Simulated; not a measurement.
# C2H4BCl: single-point calculation

C2H4BCl, computed with RHF-CCSD(T), frozen core/def2-TZVPP.

The geometry comes from this level: PBE0-D4/def2-TZVP.

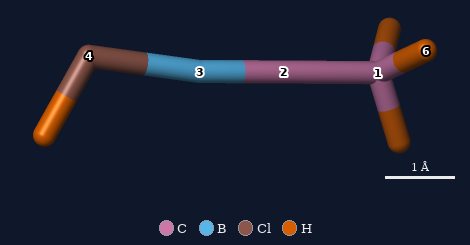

Figure 1. The input geometry (stick view, seen at a tilt; atoms are numbered from 1 in the order of the input).

The input
```yaml
crystal:
  periodic: [false, false, false]
  atoms:
    - {symbol: C, position_ang: [0.629535, 0.924517, 0.243989]}
    - {symbol: C, position_ang: [-0.266685, -0.080594, -0.298334]}
    - {symbol: B, position_ang: [-1.067970, -0.984682, -0.783675]}
    - {symbol: Cl, position_ang: [-2.303431, -2.058568, -1.375878]}
    - {symbol: H, position_ang: [0.576188, 1.871495, -0.304662]}
    - {symbol: H, position_ang: [0.423606, 1.137670, 1.298997]}
    - {symbol: H, position_ang: [1.669824, 0.582357, 0.187810]}
    - {symbol: H, position_ang: [-1.726711, -3.141394, -1.885458]}
basis:
  gaussian: {orbitals: def2-TZVPP}
correlation: {method: ccsd_t}
```

Command:
```bash
dft run in.yaml --threads 2 --pin off --events-out ev --progress --plain --max-ram 4352MiB
```

The program's output
```
Functional definition: HF
  name "HF"
  cite "Fock, Z. Phys. 61, 126 (1930) doi:10.1007/BF01340294"
  parent pbe
  exchange = exact_x
  correlation = 0
1128 factors; integrals over basis functions are off by at most 1.0e-3 eV
mean field evaluation 1: about -15287.1937 eV, gradient 5.0e1 eV
mean field evaluation 2: about -15287.4408 eV, gradient 5.0e1 eV
mean field evaluation 4: about -15295.2298 eV, gradient 5.5e0 eV
mean field evaluation 8: about -15295.3970 eV, gradient 5.5e-1 eV
mean field evaluation 16: about -15295.4006 eV, gradient 2.7e-6 eV
mean field -15295.40061398 eV, -562.0956049688 hartree, gradient 2.8e-6 eV, S^2 0.000000; 0 other end points of the search recorded, 0 dependent functions left out; unrestricted orbitals would lower it
8 core orbitals not correlated: weight in the atoms' cores, before any rotation towards them, 1.000 or more for the frozen orbitals, at most 0.000 for the correlated occupied ones
reference -15295.40061398 eV, -562.0956049688 hartree; 11, 11 occupied and 172, 172 virtual orbitals, 1128 factors
second order -17.52309028 eV of doubles, -0.00000000 eV of singles
cycle   1  -17.81584391 eV  change   -2.9e-1 eV  update   1.1e-1
cycle   2  -18.29930948 eV  change   -4.8e-1 eV  update   3.6e-2
cycle   3  -18.42746814 eV  change   -1.3e-1 eV  update   1.9e-2
cycle   4  -18.42963560 eV  change   -2.2e-3 eV  update   6.6e-3
cycle   5  -18.42750373 eV  change    2.1e-3 eV  update   4.0e-3
cycle   6  -18.42833068 eV  change   -8.3e-4 eV  update   1.4e-3
cycle   7  -18.42812361 eV  change    2.1e-4 eV  update   6.9e-4
cycle   8  -18.42813524 eV  change   -1.2e-5 eV  update   3.4e-4
cycle   9  -18.42811489 eV  change    2.0e-5 eV  update   1.6e-4
cycle  10  -18.42804951 eV  change    6.5e-5 eV  update   6.5e-5
cycle  11  -18.42803334 eV  change    1.6e-5 eV  update   2.7e-5
```

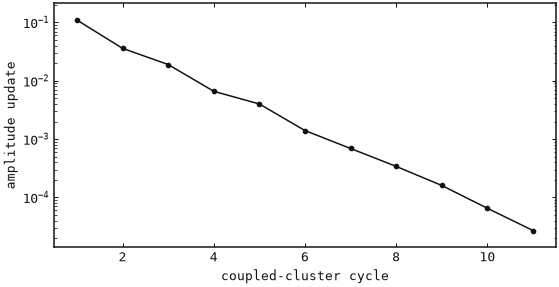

Figure 2. Convergence of the coupled-cluster equations: amplitude update against the coupled-cluster cycle. The residual falls at every step.

```
perturbative correction -0.94085876 eV, -0.0345759219 hartree
Total energy: -15314.76950608 eV, -562.8073986248 hartree
```

Summary

```json
{"quantity": "outcome", "value": "converged"}
{"quantity": "total energy", "value": "−15314.7695 eV"}
{"quantity": "mean-field energy", "value": "−15295.4006 eV"}
{"quantity": "CCSD correlation", "value": "−18.4280 eV"}
{"quantity": "(T) correction", "value": "−0.9409 eV"}
{"quantity": "T1 diagnostic", "value": "0.015"}
{"quantity": "SCF solution under orbital rotations", "value": "stable within restricted orbitals"}
{"quantity": "hardware", "value": "2 threads of Arm Neoverse V1, 23 GiB of memory available, shared host"}
{"quantity": "wall time", "value": "55 s (CPU time 1.8 min)"}
{"quantity": "peak memory", "value": "2.1 GiB"}
```
